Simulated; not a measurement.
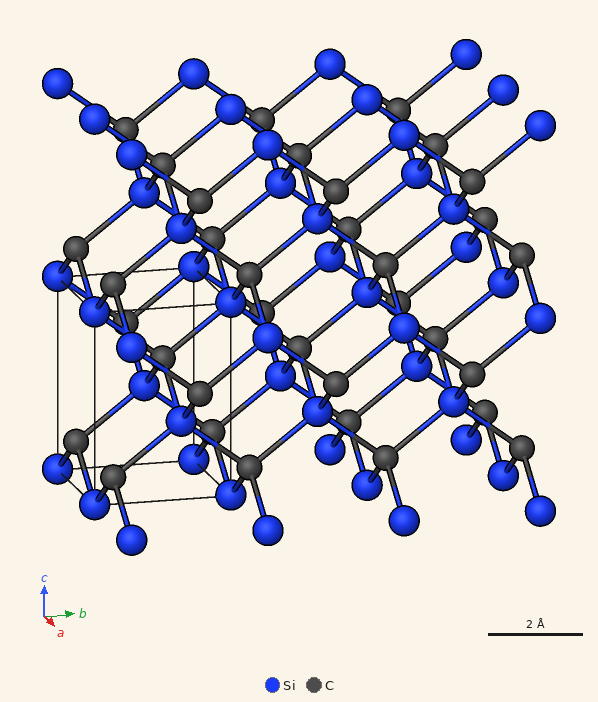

The structure as given in the input (ball-and-stick view of the cell 2 times as large as that of the calculation, set on its symmetry axes, repeated 2 × 3 × 2, seen slightly off an axis).

## SiC: single-point calculation

The run: single-point calculation of SiC (Imm2, 2 atoms in the cell). Method and program: DFT LDA, scalar-relativistic, plane waves, PAW, PAW set soft_1, no spin polarisation.

The structure derives from an entry of the Crystallography Open Database. Figures and captions count atoms from 1; the log counts them from 0 in places.

**The program's output**
```
Warning: [file] the record states the generating functional pbe (its physics header spells it `PBE`), which answers neither for hamiltonian.xc's functional nor for the lda family's — results may be inconsistent (PPs are generated against a specific XC)
Warning: [file] the record states the generating functional pbe (its physics header spells it `PBE`), which answers neither for hamiltonian.xc's functional nor for the lda family's — results may be inconsistent (PPs are generated against a specific XC)
Engine: dft, x86_64-unknown-linux-gnu
Pseudopotentials: kind: paw
Pseudopotential: Si, paw, valence charge 4, recommended cutoff 420 eV (normal), [file]
Pseudopotential: C, paw, valence charge 4, recommended cutoff 420 eV (normal), [file]
Functional definition: SPW92
  exchange = slater_x
  correlation = pw_c
Crystal: 2 atoms, lattice volume = 19.778 Å³
Basis set: ecut = 520 eV, 531 PW (Γ)
Bands: 8, of which v1, the nominal top of the filled ones, is band 4 counted from 1 (3 counted from 0)
Symmetry: 4 space group operations
Space group: Imm2 (ITA 44), of the structure as read, at distance tolerance 2.7e-5 Å
k-points: 280 of 1728 (time reversal used)
Non-local potential: Si, projectors of the file, l = 0: 2, l = 1: 2, l = 2: 1
Non-local potential: C, projectors of the file, l = 0: 2, l = 1: 2, l = 2: 1
PAW form: soft (Blöchl's): semilocal exchange-correlation on the pseudo side does not see the compensation charge
PAW frozen core: Si, regenerated for the run's functional, and the local potential with it (the file was generated under x = pbe(κ = 0.804, μ = 0.2195149727645171), c = pbe(β = 0.06672455060314922))
PAW frozen core: C, regenerated for the run's functional, and the local potential with it (the file was generated under x = pbe(κ = 0.804, μ = 0.2195149727645171), c = pbe(β = 0.06672455060314922))
PAW one-centre angular grid: Si, 110 points (default); XC on 64 Gauss nodes
PAW one-centre angular grid: C, 110 points (default); XC on 64 Gauss nodes
Initial density: superposition of atomic densities (chi_scale 0.1, normalization cell, long waves kept (reshape's long-wave potential 0.00 eV rms))
Initial wavefunctions: pseudopotential atomic-orbital guess
Functional: x = slater, c = lda
SCF iter   1: F=—  HF=-853.836241 eV  |F-HF|=—  |Δ(HF+E_count)|=         —  Δρ=1.47e-1  dr2=5.11e0  ethr=3.10e-3  ⟨swp⟩=6.3  Hψ=19270  notcnv=0
preconditioner: auto → none  [insulator: Δε(μ)=3.048 eV  Ē_g=15.121 eV  σ=0.050 eV  W_gap=1.00  n_scr=0 (ndim 8)  ℏωp=23.6 eV  f_vac=0.000  D(μ)=0.00/eV (n_scr^D=0)  ε∞_Penn≈3.4]
SCF iter   2: F=—  HF=-852.253364 eV  |F-HF|=—  |Δ(HF+E_count)|=    1.58e0  Δρ=5.06e-2  dr2=3.20e-1  ethr=3.10e-3  ⟨swp⟩=3.0  Hψ=7768  notcnv=0
SCF iter   3: F=—  HF=-852.159047 eV  |F-HF|=—  |Δ(HF+E_count)|=   9.43e-2  Δρ=1.91e-2  dr2=3.71e-2  ethr=3.10e-3  ⟨swp⟩=2.3  Hψ=4712  notcnv=0
SCF iter   4: F=—  HF=-852.150390 eV  |F-HF|=—  |Δ(HF+E_count)|=   8.66e-3  Δρ=1.46e-3  dr2=2.05e-4  ethr=4.64e-4  ⟨swp⟩=2.0  Hψ=3366  notcnv=0
SCF iter   5: F=—  HF=-852.150458 eV  |F-HF|=—  |Δ(HF+E_count)|=   6.78e-5  Δρ=1.65e-4  dr2=1.74e-6  ethr=2.56e-6  ⟨swp⟩=2.3  Hψ=3344  notcnv=0
SCF iter   6: F=—  HF=-852.150460 eV  |F-HF|=—  |Δ(HF+E_count)|=   1.87e-6  Δρ=3.20e-5  dr2=1.08e-7  ethr=1.25e-9  ⟨swp⟩=10.8  Hψ=17124  notcnv=0
SCF iter   7: F=-852.150460 eV  HF=-852.150460 eV  |F-HF|=6.41e-10  |Δ(HF+E_count)|=   3.54e-8  Δρ=5.09e-6  dr2=2.14e-9  ethr=1.25e-9  ⟨swp⟩=7.5  Hψ=10225  notcnv=0
SCF 1 converged in 7 iterations: F = -852.150460 eV  dr2 = 2.14e-9
  greatest PAW one-centre occupation: 0.646 electrons in one spin orbital (limit 2), on the C atom at site 1 (counted from 0), in its partial waves of l = 0
SCF converged after 7 iterations
Free energy (F): -852.150460 eV
Harris-Foulkes:  -852.150460 eV  (|F-HF|=6.41e-10)
Internal energy: -852.150460 eV  (E = F + TS)
E sigma→0 (E₀):  -852.150460 eV
Fermi energy:    10.608284 eV
--- Per-component energies (eV) ---
  E_band       = 30.678110
  E_kinetic    = 135.740276
  E_local      = -94.458378  (includes V_loc(G=0)·N_el)
  E_nonlocal   = 47.773291
  E_hartree    = 31.137452
  E_xc         = -105.691187
  E_vxc        = -109.730175  (∫ρ·V_xc dr)
  E_paw        = -577.808477  (= ΣΔE_a)
  E_vpaw       = -10.921688  (= ΣTr[D̂ρ^β])
  E_aug_tail   = 0.000010  (compensation charges beyond the density's cutoff)
  E_ewald      = -288.990611
  E_core_change = 0.147163  (= ΣΔE_core)
  E_smearing   = -0.000000  (= −TS)
  E_closure    = -0.000000  (closes the sum)
  Σ components = -852.150460   (vs F -852.150460, Δ=0.00e0)
--- Forces (eV/Å), atoms counted from 1 ---
  atom   1  Si    -0.00000000    -1.40841860    -0.00000000
  atom   2  C      0.00000000     1.40843831    -0.00000000
  max |Σ_I F_I| component: 1.97e-5 eV/Å
--- Stress (GPa, compression-positive) ---
        7.041604       0.000000      -5.602030
        0.000000       6.008423       0.000000
       -5.602030       0.000000       7.041604
  P = ⅓ Tr σ = 6.6972 GPa (66.972 kbar)
--- Band table (eV; the first three rows and the last of 280) ---
  k-point 0: bands = ["-5.8625", "9.4816", "9.8316", "10.1314", "16.5881", "17.2216", "17.3308", "17.4763"]
  k-point 1: bands = ["-5.7210", "8.8709", "9.6527", "10.0291", "16.7180", "17.4010", "17.4663", "17.7517"]
  k-point 2: bands = ["-5.3002", "7.2801", "9.3836", "9.7782", "16.4895", "17.7314", "17.9993", "18.5385"]
  k-point 279: bands = ["-0.5560", "1.8690", "6.3548", "6.6967", "11.0943", "14.1845", "24.1313", "24.1801"]
```

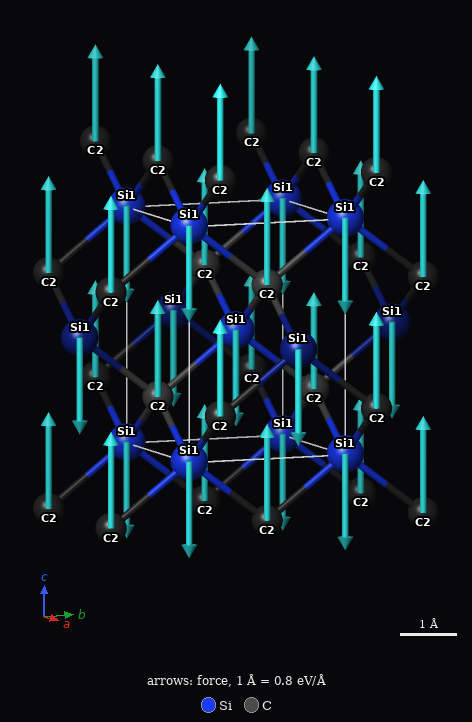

Forces on the atoms as teal arrows (ball-and-stick view of the cell 2 times as large as that of the calculation, set on its symmetry axes, seen slightly off an axis; neighbours outside the cell are drawn fainter; atoms are numbered from 1 in the order of the input). The largest act on C2 (1.41 eV/Å); Si1 (1.41 eV/Å). The geometry is not a stationary point of this energy.

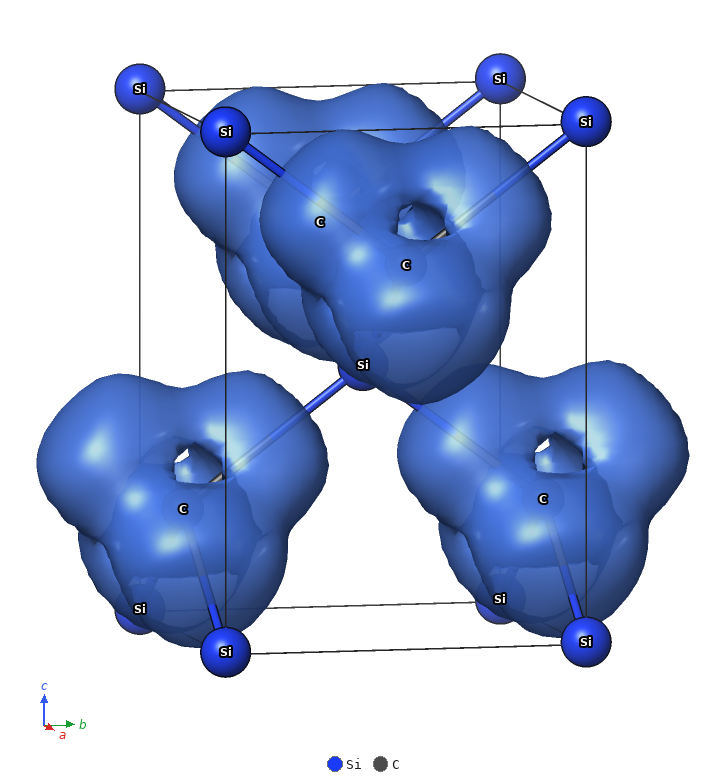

Isosurface of the electron localisation function at 0.7 (blue), seen slightly off an axis. Core shells and regions of very low density are left out. Sticks mark near contacts. The outline is the cell set on symmetry axes. In a PAW calculation such maps are meaningful between the atoms, not at the nuclei.

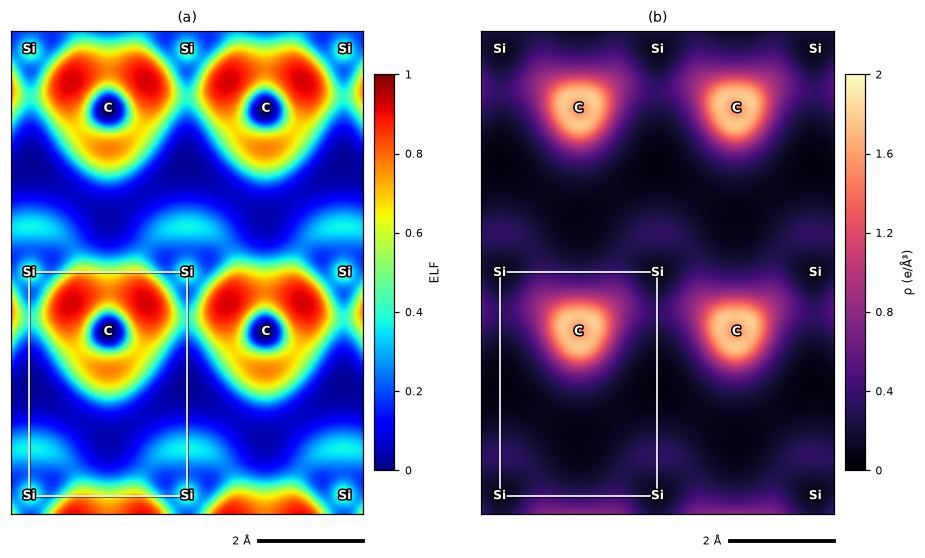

(a) ELF; (b) valence charge density (pseudo) on the (100) plane of the conventional cell. Atoms in the plane: Si and C. Si–C (1.90 Å): ρ is about 0.86 e/Å³ halfway; the ELF peaks at about 0.95 between the atoms (localised, shared-pair bonding). Away from the nuclei the density in this plane falls to 0.06 e/Å³ at its lowest.

This output came from the following input.

**Input**
```yaml
crystal:
  lattice:
    - [0.0, 2.1464459295, 2.1464459295]
    - [2.1464459295, 0.0, 2.1464459295]
    - [2.1464459295, 2.1464459295, 0.0]
  atoms:
    - { symbol: Si, position: [0.0047421615, -0.0047421615, 0.0047421615] }
    - { symbol: C, position: [0.7389115306, 0.7610884694, 0.7389115306] }
basis:
  ecutwfc: 520.0
kpoints:
  mp_grid: { grid: [12, 12, 12] }
hamiltonian:
  xc: lda
  pseudopotentials: { kind: paw, paw: { folder: soft_1 } }
scf:
  occupations: { method: gaussian, width: 0.05 }
output:
  forces: true
  stress: true
  eigenvalues: true
  write_density: true
  write_potential: true
  elf: true
  volumetric_format: npy
```

Launched with:
```bash
dft run input.yaml --threads 1 --pin off --max-ram 2048MiB --backend cpu --events-out ev --progress --plain --runs-dir out
```

**Results in brief**

- outcome: converged
- space group (tolerance 0.01 Å): Imm2 (44)
- electrons treated: 8
- free energy: −852.1505 eV
- Fermi energy: 10.608 eV
- gap on the k-point mesh: 0.96 eV
- pressure: 6.70 GPa
- largest force (length of the vector): 1.408 eV/Å
- hardware: 1 thread of Intel Xeon (Granite Rapids), 32 GiB of memory available, shared host
- wall time: 4.6 s
- peak memory: 0.39 GiB

The program warns: the PAW datasets were made with another functional. The cell is under a pressure of 6.7 GPa at this level, so it is not at its equilibrium volume.
